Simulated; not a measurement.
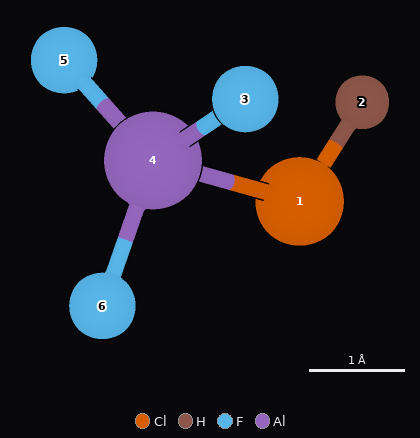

**Figure 1.** The starting structure (ball-and-stick view, seen at a tilt; atoms are numbered from 1 in the order of the input). Sticks mark near contacts.

**Run report: AlHClF3, geometry relaxation**

- system: AlHClF3
- method: RKS PBE-D4/def2-SVP

Figures and captions count atoms from 1; the log counts them from 0 in places.

## The input
```yaml
crystal:
  periodic: [false, false, false]
  atoms:
    - {symbol: Cl, position_ang: [-0.600600, -0.600900, -1.326500]}
    - {symbol: H, position_ang: [0.120300, -0.071700, -2.233200]}
    - {symbol: F, position_ang: [1.658800, -0.289100, 0.638700]}
    - {symbol: Al, position_ang: [0.063500, 0.104500, 0.728300]}
    - {symbol: F, position_ang: [-0.291300, 1.705300, 0.588900]}
    - {symbol: F, position_ang: [-0.950800, -0.848100, 1.603900]}
basis:
  gaussian: {orbitals: def2-SVP}
hamiltonian: {xc: pbe, dispersion: d4}
relax: {f_tol: 0.03, max_steps: 250}
```

Machine: 4 threads of Arm Neoverse V2, 23 GiB of memory available, shared host.

Launched with:
```bash
dft run in.yaml --threads 4 --pin off --events-out ev --progress --plain --max-ram 9574MiB
```

## The program's output
```
Functional definition: PBE
  name "PBE"
  cite "Perdew, Burke & Ernzerhof, Phys. Rev. Lett. 77, 3865 (1996) doi:10.1103/PhysRevLett.77.3865"
  parent pbe
  parameter kappa = 0.804
  parameter beta = 0.06672455060314922
  exchange = pbe_x(kappa = kappa, mu = beta*pi^2/3)
  correlation = pbe_c(beta = beta)
890 factors; their error is unknown
mean field evaluation 1: about -27257.2861 eV, gradient 6.3e1 eV
mean field evaluation 2: about -27234.8471 eV, gradient 1.4e2 eV
mean field evaluation 4: about -27263.3689 eV, gradient 5.7e0 eV
mean field evaluation 8: about -27263.4249 eV, gradient 5.9e-2 eV
mean field evaluation 16: about -27263.3692 eV, gradient 2.5e-5 eV
mean field -27263.36917796 eV, -1001.9103375148 hartree, gradient 2.5e-5 eV, S^2 0.000000; 0 other end points of the search recorded, 0 dependent functions left out
the calculation of the forces begins
reference -27263.36921762 eV, -1001.9103389722 hartree; 29, 29 occupied and 54, 54 virtual orbitals, 890 factors
relax step   1: F+E_penalty+E_count = -27263.48626320 eV  Δ(F+E_penalty+E_count) = +0.000e0 eV  max|allowed force component| = 1.320e0 eV/Å  Δτ_max = 0.0000 Å  (25 SCF iters, accepted)
these checks for a lower state are left out or cut short: starts, cluster_reference, orbital_swaps, neighbouring_geometries, increment
890 factors; their error is unknown
mean field -27263.52902041 eV, -1001.9162116165 hartree, gradient 5.3e-5 eV, S^2 0.000000; 0 other end points of the search recorded, 0 dependent functions left out
[... from here on the field's lines of each further geometry are left out, up to the last ...]
relax step   2: F+E_penalty+E_count = -27263.64530099 eV  Δ(F+E_penalty+E_count) = -1.590e-1 eV  max|allowed force component| = 8.764e-1 eV/Å  Δτ_max = 0.1938 Å  (30 SCF iters, accepted)
relax step   3: F+E_penalty+E_count = -27263.69617587 eV  Δ(F+E_penalty+E_count) = -5.087e-2 eV  max|allowed force component| = 6.290e-1 eV/Å  Δτ_max = 0.1497 Å  (24 SCF iters, accepted)
relax step   4: F+E_penalty+E_count = -27263.71145642 eV  Δ(F+E_penalty+E_count) = -1.528e-2 eV  max|allowed force component| = 4.777e-1 eV/Å  Δτ_max = 0.0700 Å  (27 SCF iters, accepted)
relax step   5: F+E_penalty+E_count = -27263.72651308 eV  Δ(F+E_penalty+E_count) = -1.506e-2 eV  max|allowed force component| = 1.687e-1 eV/Å  Δτ_max = 0.1998 Å  (29 SCF iters, accepted)
relax step   6: F+E_penalty+E_count = -27263.72819289 eV  Δ(F+E_penalty+E_count) = -1.680e-3 eV  max|allowed force component| = 1.598e-1 eV/Å  Δτ_max = 0.0118 Å  (24 SCF iters, accepted)
relax step   7: F+E_penalty+E_count = -27263.73458102 eV  Δ(F+E_penalty+E_count) = -6.388e-3 eV  max|allowed force component| = 8.804e-1 eV/Å  Δτ_max = 0.1929 Å  (30 SCF iters, accepted)
relax step   8: F+E_penalty+E_count = -27263.76748962 eV  Δ(F+E_penalty+E_count) = -3.291e-2 eV  max|allowed force component| = 4.251e-1 eV/Å  Δτ_max = 0.1400 Å  (27 SCF iters, accepted)
relax step   9: F+E_penalty+E_count = -27263.79764610 eV  Δ(F+E_penalty+E_count) = -3.016e-2 eV  max|allowed force component| = 6.364e-1 eV/Å  Δτ_max = 0.1937 Å  (27 SCF iters, accepted)
relax step  10: F+E_penalty+E_count = -27263.82299914 eV  Δ(F+E_penalty+E_count) = -2.535e-2 eV  max|allowed force component| = 4.998e-1 eV/Å  Δτ_max = 0.1957 Å  (29 SCF iters, accepted)
relax step  11: F+E_penalty+E_count = -27263.83517760 eV  Δ(F+E_penalty+E_count) = -1.218e-2 eV  max|allowed force component| = 2.272e-1 eV/Å  Δτ_max = 0.0866 Å  (24 SCF iters, accepted)
relax step  12: F+E_penalty+E_count = -27263.83771704 eV  Δ(F+E_penalty+E_count) = -2.539e-3 eV  max|allowed force component| = 2.023e-1 eV/Å  Δτ_max = 0.0482 Å  (23 SCF iters, accepted)
relax step  13: F+E_penalty+E_count = -27263.83976073 eV  Δ(F+E_penalty+E_count) = -2.044e-3 eV  max|allowed force component| = 6.774e-2 eV/Å  Δτ_max = 0.0085 Å  (24 SCF iters, accepted)
relax step  14: F+E_penalty+E_count = -27263.84089528 eV  Δ(F+E_penalty+E_count) = -1.135e-3 eV  max|allowed force component| = 6.262e-2 eV/Å  Δτ_max = 0.0187 Å  (24 SCF iters, accepted)
relax step  15: F+E_penalty+E_count = -27263.84138135 eV  Δ(F+E_penalty+E_count) = -4.861e-4 eV  max|allowed force component| = 6.259e-2 eV/Å  Δτ_max = 0.0134 Å  (24 SCF iters, accepted)
the calculation of the forces begins
reference -27263.72632959 eV, -1001.9234625951 hartree; 29, 29 occupied and 54, 54 virtual orbitals, 890 factors
relax step  16: F+E_penalty+E_count = -27263.84169702 eV  Δ(F+E_penalty+E_count) = -3.157e-4 eV  max|allowed force component| = 2.251e-2 eV/Å  Δτ_max = 0.0087 Å  (25 SCF iters, accepted)
```

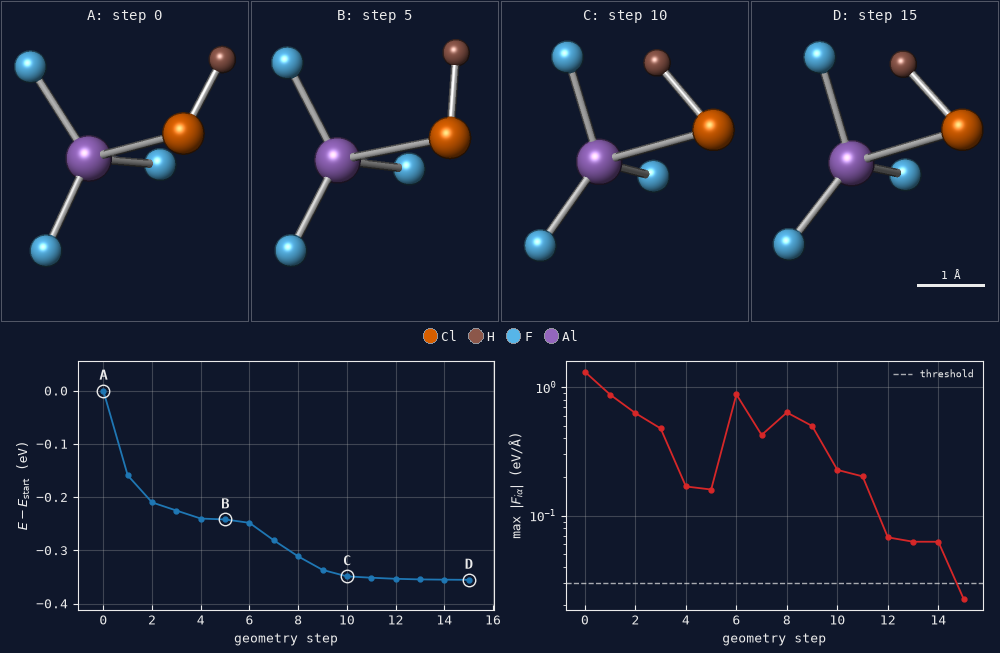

**Figure 2.** Frames of the relaxation (ball-and-stick view, seen at a tilt) above the curves, on which the letters mark them (the first geometry is step 0 here and step 1 in the log).

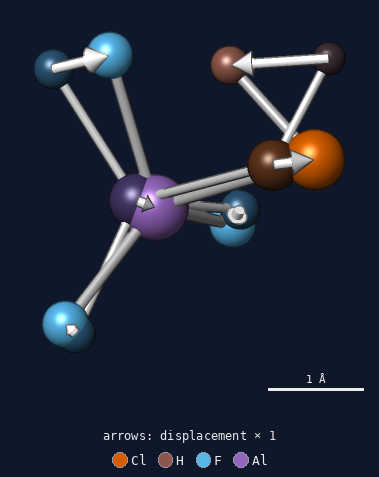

**Figure 3.** Start (faint) and end (solid) with the displacements as white arrows, at true length (ball-and-stick view, seen at a tilt). The two geometries are laid on each other by the best rigid fit. H2 moves most after the best rigid fit: 1.05 Å. By element the largest moves are H 1.05 Å, F 0.70 Å, Cl 0.44 Å, Al 0.21 Å. Among the contacts that change: Cl1–Al4 2.272 → 2.446 Å, Cl1–H2 1.274 → 1.360 Å, F3–Al4 1.646 → 1.722 Å, Al4–F6 1.644 → 1.664 Å. Among the angles that change: H2–Cl1–Al4 110.5° → 64.4°, Cl1–Al4–F3 99.2° → 80.3°, Cl1–Al4–F6 97.0° → 106.8°. The energy falls by 0.355 eV in 15 geometry steps. The largest force component goes from 1.3 to 0.023 eV/Å. (Atoms are counted from 1 in the order of the input.)

```
890 factors; their error is unknown
mean field -27263.72629048 eV, -1001.9234611577 hartree, gradient 8.3e-5 eV, S^2 0.000000; 1 other end points of the search recorded, 0 dependent functions left out
the calculation of the forces begins
reference -27263.72632959 eV, -1001.9234625951 hartree; 29, 29 occupied and 54, 54 virtual orbitals, 890 factors
Total energy: -27263.84173613 eV, -1001.9277037071 hartree
Atom 0 at    -0.779357    -0.343699    -1.652670 Å, force    -0.022513     0.001392    -0.006443 eV/Å
Atom 1 at     0.550288    -0.478742    -1.399134 Å, force     0.018455    -0.001731     0.004418 eV/Å
Atom 2 at     1.445247    -0.238961    -0.051217 Å, force     0.001217    -0.000499     0.000398 eV/Å
Atom 3 at    -0.077828     0.188982     0.629654 Å, force     0.010464    -0.000137     0.002746 eV/Å
Atom 4 at    -0.354986     1.814927     0.848654 Å, force    -0.003544     0.003531    -0.000970 eV/Å
Atom 5 at    -0.783463    -0.942507     1.624812 Å, force    -0.004080    -0.002557    -0.000149 eV/Å
Dipole moment:     0.030000    -0.143827    -0.494296 e Å
```

## Trajectory as extended XYZ (Å, eV, eV/Å), 16 frames, from step=1 to step=16
```
6
Properties=species:S:1:pos:R:3:forces:R:3 step=1 energy=-27263.48626
Cl   -0.6006   -0.6009   -1.3265   -1.3197  -1.1613  -0.5693
H     0.1203   -0.0717   -2.2332    0.7388   0.5733  -0.5284
F     1.6588   -0.2891    0.6387    0.8566  -0.2430  -0.0211
Al    0.0635    0.1045    0.7283    0.4860   0.5129   0.8267
F    -0.2913    1.7053    0.5889   -0.2066   0.8615  -0.0433
F    -0.9508   -0.8481    1.6039   -0.5551  -0.5434   0.3353
6
Properties=species:S:1:pos:R:3:forces:R:3 step=2 energy=-27263.64530
Cl   -0.7124   -0.7026   -1.3721    0.4161   0.2805  -0.8764
H     0.1913   -0.0103   -2.0637   -0.4923  -0.3973   0.2461
F     1.6797   -0.2861    0.5967    0.4113  -0.1069  -0.1197
Al    0.0764    0.1201    0.7065    0.0201   0.0863   0.5306
F    -0.2836    1.7319    0.5681   -0.0790   0.4128  -0.1115
F    -0.9516   -0.8530    1.5646   -0.2761  -0.2753   0.3308
6
Properties=species:S:1:pos:R:3:forces:R:3 step=3 energy=-27263.69618
Cl   -0.6809   -0.6692   -1.4083    0.2023   0.1154  -0.6290
H     0.1816   -0.0556   -2.2060   -0.3199  -0.2273   0.3990
F     1.6769   -0.2899    0.6101    0.1804  -0.0485  -0.0185
Al    0.0734    0.1282    0.7687    0.0888   0.0843   0.1749
F    -0.2952    1.7428    0.6088   -0.0446   0.1861  -0.0213
F    -0.9559   -0.8563    1.6267   -0.1069  -0.1101   0.0949
6
Properties=species:S:1:pos:R:3:forces:R:3 step=4 energy=-27263.71146
Cl   -0.7064   -0.6852   -1.4664    0.4703   0.3477  -0.3942
H     0.2285   -0.0374   -2.1573   -0.4777  -0.3503   0.3814
F     1.6677   -0.3023    0.5648   -0.0752   0.0283   0.0087
Al    0.0660    0.1289    0.7830    0.0134  -0.0333   0.0363
F    -0.3084    1.7463    0.5969    0.0091  -0.0426   0.0037
F    -0.9475   -0.8503    1.6791    0.0601   0.0503  -0.0359
6
Properties=species:S:1:pos:R:3:forces:R:3 step=5 energy=-27263.72651
Cl   -0.7868   -0.5464   -1.5070    0.0490  -0.0115   0.0085
H     0.3150   -0.2143   -2.1230    0.0168  -0.0108   0.0299
F     1.6596   -0.2545    0.5261    0.0369  -0.0463  -0.1007
Al    0.0582    0.1409    0.7801   -0.0393   0.1687  -0.0224
F    -0.3364    1.7599    0.6615   -0.0049  -0.0560   0.0381
F    -0.9097   -0.8857    1.6624   -0.0584  -0.0442   0.0466
6
Properties=species:S:1:pos:R:3:forces:R:3 step=6 energy=-27263.72819
Cl   -0.7844   -0.5458   -1.5058    0.0467  -0.0083  -0.0051
H     0.3200   -0.2172   -2.1196    0.0100  -0.0143   0.0392
F     1.6552   -0.2556    0.5153    0.0470  -0.0433  -0.0925
Al    0.0563    0.1425    0.7807   -0.0432   0.1598  -0.0311
F    -0.3375    1.7617    0.6659   -0.0052  -0.0540   0.0410
F    -0.9097   -0.8855    1.6635   -0.0552  -0.0400   0.0485
6
Properties=species:S:1:pos:R:3:forces:R:3 step=7 energy=-27263.73458
Cl   -0.8011   -0.4747   -1.5269    0.8752   0.1173  -0.4153
H     0.4376   -0.3425   -2.0319   -0.8804  -0.1214   0.4723
F     1.5912   -0.2452    0.3465   -0.0349   0.0233  -0.0078
Al    0.0238    0.1668    0.7761    0.0373   0.1198  -0.1539
F    -0.3640    1.7935    0.7607    0.0161  -0.1420   0.0551
F    -0.8876   -0.8979    1.6757   -0.0134   0.0030   0.0496
6
Properties=species:S:1:pos:R:3:forces:R:3 step=8 energy=-27263.76749
Cl   -0.7927   -0.4498   -1.5514    0.3777   0.0656  -0.2151
H     0.4770   -0.4311   -1.9308   -0.4251  -0.0289   0.2728
F     1.5553   -0.2213    0.2371   -0.1273   0.0667   0.0625
Al    0.0057    0.1897    0.7562    0.0913   0.0448  -0.1296
F    -0.3655    1.8201    0.8405    0.0268  -0.2187   0.0014
F    -0.8799   -0.9076    1.6485    0.0567   0.0705   0.0079
6
Properties=species:S:1:pos:R:3:forces:R:3 step=9 energy=-27263.79765
Cl   -0.8202   -0.3908   -1.5970    0.6364   0.0167  -0.0692
H     0.5074   -0.4610   -1.7419   -0.5678  -0.0049   0.1484
F     1.5377   -0.2192    0.1597   -0.0276  -0.0115  -0.0966
Al   -0.0050    0.1811    0.7085   -0.1513   0.1061   0.0593
F    -0.3726    1.8072    0.8305    0.0358  -0.1423  -0.0122
F    -0.8473   -0.9173    1.6403    0.0744   0.0359  -0.0297
6
Properties=species:S:1:pos:R:3:forces:R:3 step=10 energy=-27263.82300
Cl   -0.7985   -0.3373   -1.6376    0.4998  -0.0869   0.0195
H     0.5352   -0.5293   -1.5606   -0.4936   0.1092   0.0533
F     1.4883   -0.2066    0.0314    0.1605  -0.0935  -0.0594
Al   -0.0251    0.1902    0.6782   -0.3078   0.1091   0.0040
F    -0.3800    1.8084    0.8612    0.0492  -0.0279   0.0030
F    -0.8200   -0.9254    1.6275    0.0919  -0.0100  -0.0204
6
Properties=species:S:1:pos:R:3:forces:R:3 step=11 energy=-27263.83518
Cl   -0.7877   -0.3491   -1.6637    0.0539   0.0038   0.0701
H     0.5304   -0.5071   -1.4769    0.0066   0.0129  -0.0084
F     1.4745   -0.2155   -0.0060    0.0785  -0.0783  -0.0830
Al   -0.0439    0.1879    0.6487   -0.2272   0.1293   0.1241
F    -0.3675    1.8074    0.8705    0.0325  -0.0269  -0.0537
F    -0.8059   -0.9236    1.6275    0.0557  -0.0408  -0.0491
6
Properties=species:S:1:pos:R:3:forces:R:3 step=12 energy=-27263.83772
Cl   -0.7748   -0.3531   -1.6480   -0.2023   0.0224  -0.0612
H     0.5461   -0.4826   -1.4425    0.1482  -0.0203   0.0340
F     1.4568   -0.2343   -0.0467    0.0338   0.0042   0.0790
Al   -0.0566    0.1872    0.6439   -0.0738   0.0172  -0.0300
F    -0.3667    1.8070    0.8633    0.0435   0.0333  -0.0226
F    -0.8049   -0.9242    1.6302    0.0505  -0.0567   0.0009
6
Properties=species:S:1:pos:R:3:forces:R:3 step=13 energy=-27263.83976
Cl   -0.7794   -0.3487   -1.6521   -0.0677   0.0090  -0.0168
H     0.5452   -0.4835   -1.4369    0.0651  -0.0079   0.0211
F     1.4599   -0.2345   -0.0400   -0.0463   0.0022   0.0288
Al   -0.0619    0.1861    0.6374   -0.0146   0.0220   0.0176
F    -0.3650    1.8072    0.8602    0.0287   0.0210  -0.0316
F    -0.7989   -0.9267    1.6315    0.0348  -0.0463  -0.0192
6
Properties=species:S:1:pos:R:3:forces:R:3 step=14 energy=-27263.84090
Cl   -0.7809   -0.3451   -1.6538    0.0120  -0.0009   0.0041
H     0.5479   -0.4808   -1.4186   -0.0006  -0.0016   0.0009
F     1.4542   -0.2373   -0.0439   -0.0011  -0.0106  -0.0130
Al   -0.0680    0.1859    0.6314   -0.0590   0.0447   0.0626
F    -0.3619    1.8094    0.8549    0.0230  -0.0076  -0.0280
F    -0.7914   -0.9322    1.6301    0.0257  -0.0240  -0.0266
6
Properties=species:S:1:pos:R:3:forces:R:3 step=15 energy=-27263.84138
Cl   -0.7805   -0.3453   -1.6598    0.0148   0.0095   0.0415
H     0.5473   -0.4793   -1.4053   -0.0009  -0.0028  -0.0056
F     1.4472   -0.2389   -0.0471   -0.0154   0.0067   0.0093
Al   -0.0729    0.1902    0.6367    0.0106  -0.0313  -0.0626
F    -0.3567    1.8148    0.8493   -0.0029   0.0297   0.0058
F    -0.7845   -0.9416    1.6263   -0.0063  -0.0119   0.0116
6
Properties=species:S:1:pos:R:3:forces:R:3 step=16 energy=-27263.84170
Cl   -0.7794   -0.3437   -1.6527   -0.0225   0.0014  -0.0064
H     0.5503   -0.4787   -1.3991    0.0185  -0.0017   0.0044
F     1.4452   -0.2390   -0.0512    0.0012  -0.0005   0.0004
Al   -0.0778    0.1890    0.6297    0.0105  -0.0001   0.0027
F    -0.3550    1.8149    0.8487   -0.0035   0.0035  -0.0010
F    -0.7835   -0.9425    1.6248   -0.0041  -0.0026  -0.0001
```

## Results in brief

| quantity | value |
| --- | --- |
| outcome | converged |
| total energy | −27263.8417 eV |
| mean-field energy | −27263.7263 eV |
| dispersion energy | −0.1154 eV |
| SCF solution under orbital rotations | stable |
| largest force (length of the vector) at the end | 0.023 eV/Å |
| dipole moment | 2.48 D |
| wall time | 11 s (CPU time 38 s) |
| peak memory | 0.16 GiB |
